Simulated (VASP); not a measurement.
**Lattice of CrO2 across functionals and dispersion corrections**

Aim: relax CrO2 at several levels and hold each cell against experiment. The levels: PBE, LDA, r2SCAN and PBE + D3(BJ). The start is a cell from a database of measured crystal structures.

Calculated with VASP 6.6.1; PBE, spin-polarised from a ferromagnetic start; plane waves and PAW (Cr_pv, O), in the first sound run; inputs show where later runs differ.

**What experiment says.**

“Atomic multiplet and charge-transfer screening effects in 1s and 2p core-level X-ray photoelectron spectra of early 3d transition-metal oxides” (2024, arxiv:2401.13951) quotes from earlier work for CrO2, rutile (literature experimental crystal structure): lattice constant a (a of rutile cell) 4.421 Å [Literature experimental value used as calculation input; measurement temperature not …]; lattice constant c (c of rutile cell) 2.916 Å [Literature experimental value used as calculation input; measurement temperature not …].

## Step 1: Starting point

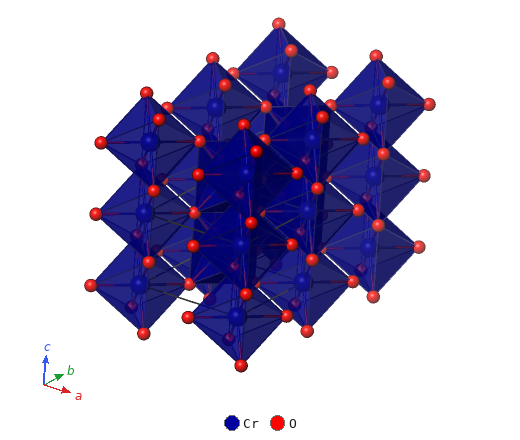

The starting structure, seen from a free direction (chromium blue, oxygen red). 1×2×2 cells are drawn. Some periodic images of atoms are drawn too.

## Step 2: Relaxation with PBE

Properties are meant for the cell that this level of theory prefers, so cell and atoms are relaxed first (ISIF = 3) until forces and stress are small; EDIFFG sets the threshold. PBE, the usual starting point, adds the gradient of the density.

The input, INCAR:

```
SYSTEM = CrO2
PREC = Accurate
ENCUT = 560
EDIFF = 1E-06
NELM = 100
ISMEAR = -1
SIGMA = 0.05
LREAL = .FALSE.
ALGO = Normal
GGA = PE
NBANDS = 37
ISPIN = 2
MAGMOM = 3 3 0 0 0 0
LASPH = .TRUE.
LMAXMIX = 4
LORBIT = 11
LWAVE = .FALSE.
LCHARG = .FALSE.
KPAR = 2
IBRION = 2
NSW = 60
ISIF = 3
EDIFFG = -0.01
```

The input, POSCAR:

```
CrO2
1.0
    4.4210000000      0.0000000000      0.0000000000
    0.0000000000      4.4210000000      0.0000000000
    0.0000000000      0.0000000000      2.9170000000
Cr O
2 4
Direct
    0.0000000000      0.0000000000      0.0000000000
    0.5000000000      0.5000000000      0.5000000000
    0.3010000000      0.3010000000      0.0000000000
    0.1990000000      0.8010000000      0.5000000000
    0.6990000000      0.6990000000      0.0000000000
    0.8010000000      0.1990000000      0.5000000000
```

The input, KPOINTS:

```
Automatic mesh
0
Gamma
5 5 8
0 0 0
```

The projector-augmented-wave data sets are Cr_pv and O (PBE family, release 64).

Launch:

```sh
$ mpirun -np 2 vasp_std
```

The program printed:

```text
[banner, memory and clock lines left out]
running    2 mpi-ranks, on    1 nodes
 distrk:  each k-point on    1 cores,    2 groups
 distr:  one band on    1 cores,    1 groups

 POSCAR found type information on POSCAR CrO
 POSCAR found :  2 types and       6 ions
 LDA part: xc-table for (Slater+PW92), standard interpolation
 POSCAR, INCAR and KPOINTS ok, starting setup
 FFT: planning ... GRIDC
 FFT: planning ... GRID_SOFT
 FFT: planning ... GRID
 WAVECAR not read
 entering main loop
       N       E                     dE             d eps       ncg     rms          rms(c)
DAV:   1     0.606599883299E+03    0.60660E+03   -0.27059E+04  4440   0.154E+03
DAV:   2    -0.132478645003E+02   -0.61985E+03   -0.57109E+03  4626   0.463E+02
DAV:   3    -0.651059719513E+02   -0.51858E+02   -0.50909E+02  4915   0.146E+02
DAV:   4    -0.660008870239E+02   -0.89492E+00   -0.89049E+00  5071   0.198E+01
DAV:   5    -0.660181937010E+02   -0.17307E-01   -0.17196E-01  5587   0.262E+00    0.423E+01
DAV:   6    -0.578578444805E+02    0.81603E+01   -0.78363E+01  5320   0.821E+01    0.381E+01
DAV:   7    -0.528964666267E+02    0.49614E+01   -0.61878E+01  5033   0.837E+01    0.190E+01
DAV:   8    -0.508744275575E+02    0.20220E+01   -0.49790E+00  4911   0.184E+01    0.795E+00
DAV:   9    -0.503248456402E+02    0.54958E+00   -0.10619E+00  5664   0.109E+01    0.255E+00
DAV:  10    -0.503456305140E+02   -0.20785E-01   -0.19069E-01  4685   0.306E+00    0.157E+00
DAV:  11    -0.503478521453E+02   -0.22216E-02   -0.26486E-02  4845   0.156E+00    0.732E-01
DAV:  12    -0.503447278380E+02    0.31243E-02   -0.54195E-03  5553   0.758E-01    0.306E-01
DAV:  13    -0.503443648832E+02    0.36295E-03   -0.83637E-04  5384   0.312E-01    0.128E-01
DAV:  14    -0.503443012698E+02    0.63613E-04   -0.28241E-04  4900   0.153E-01    0.428E-02
DAV:  15    -0.503443015302E+02   -0.26036E-06   -0.62641E-05  4892   0.723E-02    0.283E-02
DAV:  16    -0.503442971391E+02    0.43911E-05   -0.11754E-05  4686   0.318E-02    0.141E-02
DAV:  17    -0.503442972462E+02   -0.10712E-06   -0.36659E-06  4424   0.159E-02
   1 F= -.50344297E+02 E0= -.50337494E+02  d E =-.503443E+02  mag=     3.9999
 curvature:   0.00 expect dE= 0.000E+00 dE for cont linesearch  0.000E+00
 trial: gam= 0.00000 g(F)=  0.130E-01 g(S)=  0.274E-01 ort = 0.000E+00 (trialstep = 0.100E+01)
 search vector abs. value=  0.404E-01
 bond charge predicted
       N       E                     dE             d eps       ncg     rms          rms(c)
DAV:   1    -0.506466516411E+02   -0.30235E+00   -0.96837E+00  4440   0.256E+01    0.533E+00
DAV:   2    -0.505356511834E+02    0.11100E+00   -0.12721E+00  4765   0.134E+01    0.493E+00
DAV:   3    -0.503667424365E+02    0.16891E+00   -0.29928E-01  5316   0.667E+00    0.145E+00
DAV:   4    -0.503562598393E+02    0.10483E-01   -0.11995E-01  4660   0.222E+00    0.498E-01
DAV:   5    -0.503545597028E+02    0.17001E-02   -0.57236E-03  4705   0.472E-01    0.238E-01
DAV:   6    -0.503543240723E+02    0.23563E-03   -0.96177E-04  4840   0.237E-01    0.126E-01
DAV:   7    -0.503542201882E+02    0.10388E-03   -0.28678E-04  4650   0.926E-02    0.246E-02
DAV:   8    -0.503542205134E+02   -0.32521E-06   -0.18258E-05  4805   0.334E-02    0.146E-02
DAV:   9    -0.503542211662E+02   -0.65280E-06   -0.10675E-06  2815   0.754E-03
   2 F= -.50354221E+02 E0= -.50347481E+02  d E =-.992392E-02  mag=     4.0000
[...]
3 F= -.50357586E+02 E0= -.50350809E+02  d E =-.132885E-01  mag=     4.0000
[...]
4 F= -.50360211E+02 E0= -.50353410E+02  d E =-.262542E-02  mag=     4.0000
 trial-energy change:   -0.002625  1 .order   -0.002564   -0.006143    0.001016
 step:   0.8059(harm=  0.8002)  dis= 0.00513  next Energy=   -50.360280 (dE=-0.269E-02)
 bond charge predicted
       N       E                     dE             d eps       ncg     rms          rms(c)
DAV:   1    -0.503603127269E+02   -0.10200E-03   -0.32889E-02  4440   0.102E+00    0.118E-01
DAV:   2    -0.503603097950E+02    0.29319E-05   -0.82458E-04  4927   0.228E-01    0.775E-02
DAV:   3    -0.503602872757E+02    0.22519E-04   -0.82783E-05  5409   0.102E-01    0.463E-02
DAV:   4    -0.503602742999E+02    0.12976E-04   -0.34291E-05  4778   0.609E-02    0.205E-02
DAV:   5    -0.503602733925E+02    0.90741E-06   -0.44284E-06  4764   0.169E-02
   5 F= -.50360273E+02 E0= -.50353468E+02  d E =-.268767E-02  mag=     4.0000
 curvature:  -0.47 expect dE=-0.470E-05 dE for cont linesearch -0.120E-08
 trial: gam= 0.01120 g(F)=  0.117E-05 g(S)=  0.891E-05 ort =-0.445E-05 (trialstep = 0.907E+00)
 search vector abs. value=  0.109E-04
 reached required accuracy - stopping structural energy minimisation
```

Wall time 2.7 min (2 MPI ranks of Intel Xeon Platinum 8259CL at 2.50GHz (Skylake/Cascade Lake), shared host); peak memory 0.5 GiB.

The logs omit lines about the potential files and the build; timing stands in the text.

OUTCAR, selected parts (step 2):

```text
ion  position               nearest neighbor table
   1  0.000  0.000  0.000-   3 1.88   5 1.88   4 1.92   6 1.92   4 1.92   6 1.92
   2  0.500  0.500  0.500-   4 1.88   6 1.88   5 1.92   3 1.92   3 1.92   5 1.92
   3  0.301  0.301  0.000-   1 1.88   2 1.92   2 1.92
   4  0.199  0.801  0.500-   2 1.88   1 1.92   1 1.92
   5  0.699  0.699  0.000-   1 1.88   2 1.92   2 1.92
   6  0.801  0.199  0.500-   2 1.88   1 1.92   1 1.92

  LATTYP: Found a simple tetragonal cell.
 ALAT       =     4.4210000000
 C/A-ratio  =     0.6598054739

 Subroutine GETGRP returns: Found 16 space group operations
 (whereof  8 operations were pure point group operations)

The static configuration has the point symmetry D_2h.
 The point group associated with its full space group is D_4h.

 Found     30 irreducible k-points:

   k-points           NKPTS =     30   k-points in BZ     NKDIM =     30   number of bands    NBANDS=     37

   dimension x,y,z NGX =    36 NGY =   36 NGZ =   24
   dimension x,y,z NGXF=    72 NGYF=   72 NGZF=   48

   ENCUT  =  560.0 eV  41.16 Ry    6.42 a.u.   8.53  8.53  5.63*2*pi/ulx,y,z

   NELECT =      48.0000    total number of electrons

 k-points in reciprocal lattice and weights: Automatic mesh
   0.00000000  0.00000000  0.00000000       0.005
   0.20000000  0.00000000  0.00000000       0.020
   0.40000000  0.00000000  0.00000000       0.020
   0.20000000  0.20000000  0.00000000       0.020
   0.40000000  0.20000000  0.00000000       0.040
   0.40000000  0.40000000  0.00000000       0.020
   0.00000000  0.00000000  0.12500000       0.010
   0.20000000  0.00000000  0.12500000       0.040
   0.40000000  0.00000000  0.12500000       0.040
[...]
0.40000000  0.20000000  0.50000000       0.040
   0.40000000  0.40000000  0.50000000       0.020

 average (electrostatic) potential at core
       1 -71.9917       2 -71.9917       3 -69.9172       4 -69.9172       5 -69.9172
       6 -69.9172

 E-fermi :   5.4864

 spin component 1
 k-point     1 :       0.0000    0.0000    0.0000
  band No.  band energies     occupation
    ...
     23       4.3056      1.00000
     24       4.3451      1.00000
     25       4.3451      1.00000
     26       4.3707      1.00000
     27       4.9480      0.99998
     28       6.5407      0.00000
     29       6.6456      0.00000
     30       9.2448      0.00000
     31       9.2448      0.00000
     32      10.0782      0.00000
    ...

 k-point     2 :       0.2000    0.0000    0.0000
  band No.  band energies     occupation
    ...
     23       4.5552      1.00000
     24       4.5694      1.00000
     25       4.7132      1.00000
     26       4.8423      1.00000
     27       5.0732      0.99974
     28       6.4871      0.00000
     29       7.0842      0.00000
     30       9.1308      0.00000
     31       9.1649      0.00000
     32       9.8632      0.00000
    ...

 k-point     3 :       0.4000    0.0000    0.0000
  band No.  band energies     occupation
    ...
     22       4.1018      1.00000
     23       4.6041      1.00000
     24       4.7596      1.00000
     25       4.9934      0.99995
     26       5.1664      0.99834
     27       5.5584      0.19176
     28       6.0806      0.00001
     29       8.1743      0.00000
     30       8.9659      0.00000
     31       9.0034      0.00000
    ...

 k-point     4 :       0.2000    0.2000    0.0000
  band No.  band energies     occupation
    ...
     23       4.3522      1.00000
     24       4.4374      1.00000
     25       4.7614      1.00000
     26       5.1254      0.99927
     27       5.4250      0.77360
     28       6.4459      0.00000
     29       7.3090      0.00000
     30       8.9831      0.00000
     31       9.2372      0.00000
     32       9.6251      0.00000
    ...

 k-point     5 :       0.4000    0.2000    0.0000
  band No.  band energies     occupation
    ...
     22       3.7859      1.00000
     23       4.4274      1.00000
     24       4.6689      1.00000
     25       4.6958      1.00000
     26       5.0898      0.99964
     27       5.8711      0.00046
     28       6.2363      0.00000
     29       8.0556      0.00000
     30       8.9551      0.00000
     31       8.9805      0.00000
    ...

 k-point     6 :       0.4000    0.4000    0.0000
  band No.  band energies     occupation
    ...
     22       3.5962      1.00000
     23       4.0156      1.00000
     24       4.3643      1.00000
     25       4.4127      1.00000
     26       4.6802      1.00000
     27       6.2387      0.00000
     28       6.3611      0.00000
     29       8.0448      0.00000
     30       8.4283      0.00000
     31       9.1343      0.00000
    ...

  Total       -0.0000736     -0.0000736      0.0332819      0.0000000      0.0000000      0.0000000
  in kB       -0.0020378     -0.0020378      0.9219146      0.0000000      0.0000000      0.0000000
  external PRESSURE =       0.3059463 kB  Pullay stress =       0.0000000 kB

  energy-cutoff  :      560.00
  volume of cell :       57.84
      direct lattice vectors                 reciprocal lattice vectors
     4.447671416  0.000000000  0.000000000     0.224836753  0.000000000  0.000000000
    -0.000000000  4.447671416  0.000000000    -0.000000000  0.224836753  0.000000000
     0.000000000  0.000000000  2.923903671     0.000000000  0.000000000  0.342008531

 POSITION                                       TOTAL-FORCE (eV/Angst)
 -----------------------------------------------------------------------------------
     -0.00000      0.00000      0.00000        -0.000000      0.000000      0.000000
      2.22384      2.22384      1.46195        -0.000000      0.000000      0.000000
      1.34981      1.34981      0.00000         0.001740      0.001740     -0.000000
      0.87403      3.57365      1.46195        -0.001740      0.001740     -0.000000
      3.09786      3.09786      0.00000        -0.001740     -0.001740      0.000000
      3.57365      0.87403      1.46195         0.001740     -0.001740      0.000000
 -----------------------------------------------------------------------------------
    total drift:                                0.000000     -0.000000      0.000000

  FREE ENERGIE OF THE ION-ELECTRON SYSTEM (eV)
  ---------------------------------------------------
  free  energy   TOTEN  =       -50.3602733925 eV

  energy  without entropy=      -50.3466634581  energy(sigma->0) =      -50.35346843

 reached required accuracy - stopping structural energy minimisation

 total charge
# of ion       s       p       d       tot
------------------------------------------
    1        0.361   6.452   4.012  10.825
    2        0.361   6.452   4.012  10.825
    3        1.569   3.457   0.000   5.027
    4        1.569   3.457   0.000   5.027
    5        1.569   3.457   0.000   5.027
    6        1.569   3.457   0.000   5.027
--------------------------------------------------
tot          7.000  26.733   8.023  41.756

 magnetization (x)
# of ion       s       p       d       tot
------------------------------------------
    1        0.024   0.031   2.052   2.108
    2        0.024   0.031   2.052   2.108
    3       -0.003  -0.076   0.000  -0.079
    4       -0.003  -0.076   0.000  -0.079
    5       -0.003  -0.076   0.000  -0.079
    6       -0.003  -0.076   0.000  -0.079
--------------------------------------------------
tot          0.038  -0.241   4.104   3.901

[... 6 further parts left out ...]
```

CONTCAR:

```
CrO2
   1.00000000000000
     4.4476714163018496    0.0000000000000000    0.0000000000000000
    -0.0000000000000000    4.4476714163018496    0.0000000000000000
     0.0000000000000000    0.0000000000000000    2.9239036712260877
  Cr              O
     2     4
Direct
     0.0000000000000000    0.0000000000000000    0.0000000000000000
     0.5000000000000000    0.5000000000000000    0.5000000000000000
     0.3034868559907886    0.3034868559907886    0.0000000000000000
     0.1965131440092114    0.8034868559907885    0.5000000000000000
     0.6965131440092115    0.6965131440092115    0.0000000000000000
     0.8034868559907885    0.1965131440092114    0.5000000000000000
```

The magnetic state follows from one typed start and may not be the lowest. The k-mesh is coarse for a metal. Oxides and halides of Cr are often magnetic insulators, and a metal at this level, without U or exact exchange, may be an artefact. The run keeps the 16 symmetry operations of its start, so it cannot find a distortion of lower symmetry.

Relaxation path:

```
step  energy less that of the first step (eV)  largest force (eV/Å)  pressure (GPa)  volume (Å³)
   1                                   0.0000                0.2595            2.97        57.01
   2                                  -0.0099                0.0913           -2.73        58.48
   3                                  -0.0133                0.1430           -0.84        57.98
   4                                  -0.0159                0.0204            0.21        57.82
   5                                  -0.0160                0.0025            0.03        57.84
```

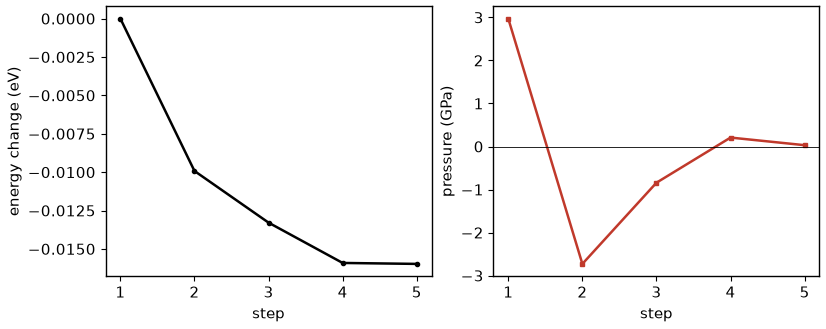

Energy and pressure along the relaxation.

```
conventional cell, symmetrised  before  after  change
                         a (Å)   4.421  4.448  +0.6 %
                         b (Å)   4.421  4.448  +0.6 %
                         c (Å)   2.917  2.924  +0.2 %
              volume (Å³/atom)    9.50   9.64  +1.4 %
```

The atoms that moved most (Å, as changes of fractional coordinates times the final cell):

```
atom      dx      dy     dz  length
  O3   0.011   0.011  0.000   0.016
  O4  -0.011   0.011  0.000   0.016
  O6   0.011  -0.011  0.000   0.016
  O5  -0.011  -0.011  0.000   0.016
```

The relaxed structure:

```
Cr O
1.0
     4.44767    0.00000    0.00000
     0.00000    4.44767    0.00000
     0.00000    0.00000    2.92390
Cr O
2 4
Direct
  0.00000 0.00000 0.00000
  0.50000 0.50000 0.50000
  0.30349 0.30349 0.00000
  0.19651 0.80349 0.50000
  0.69651 0.69651 0.00000
  0.80349 0.19651 0.50000
```

Numbers from this step:

```yaml
electrons: 48
bands: 37
irreducible_k_points: 30
symmetry_operations: 16
free_energy_toten: -50.3603 eV
energy_at_zero_smearing: -50.3535 eV
fermi_energy: 5.486 eV
pressure: 0.03059 GPa
moment_of_the_cell_from_the_last_line_of_the_log: 4 μB
metallic: yes
scf_cycles_over_all_ionic_steps: 46
```

Spin moment in the PAW sphere by atom:

```
atom  spin moment in the PAW sphere (μB)
 Cr1                                2.11
 Cr2                                2.11
  O3                               -0.08
  O4                               -0.08
  O5                               -0.08
  O6                               -0.08
```

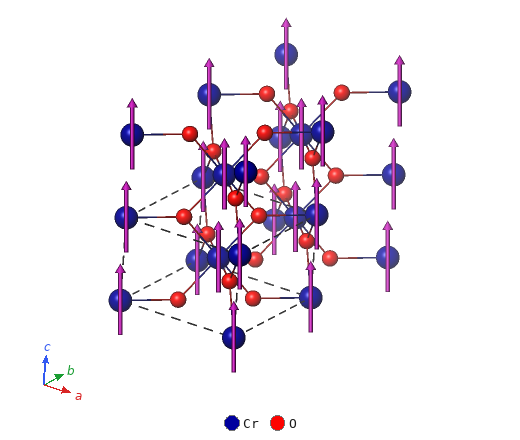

Spin moment in the PAW sphere as arrows, the longest 2.11 μB. Up and down stand for the sign. Arrows give size and sign along the axis of quantisation, drawn up and down the page. 1×2×2 cells are drawn. Some periodic images of atoms are drawn too.

It ends with a largest force of 0.002 eV/Å and a pressure of 0.03 GPa. The volume lies +1.4 % from that of the database's start. The conventional cell has a = 4.448 and c = 2.924 Å. The largest moment is 2.11 μB.

(Continued in part 2 of 3.)

[Lines on the potential files, build, host, timing and source positions are cut from VASP's logs without a mark.]

[Logs are printed without paths, hosts, clocks, repeated set-up lines and the standing remarks that a program may print on its own settings, such as how far it seeks lower states.]

[Hosts, paths, dates, database ids (printed as entryN), source tags and the programs' standing remarks are cut or masked in the printed files.]

[A measured line is paired with the nearest computed mode of its activity, which favours agreement.]

[In band tables of VASP the shares of atoms and orbitals are scaled to a sum of 1 inside the atoms' spheres.]
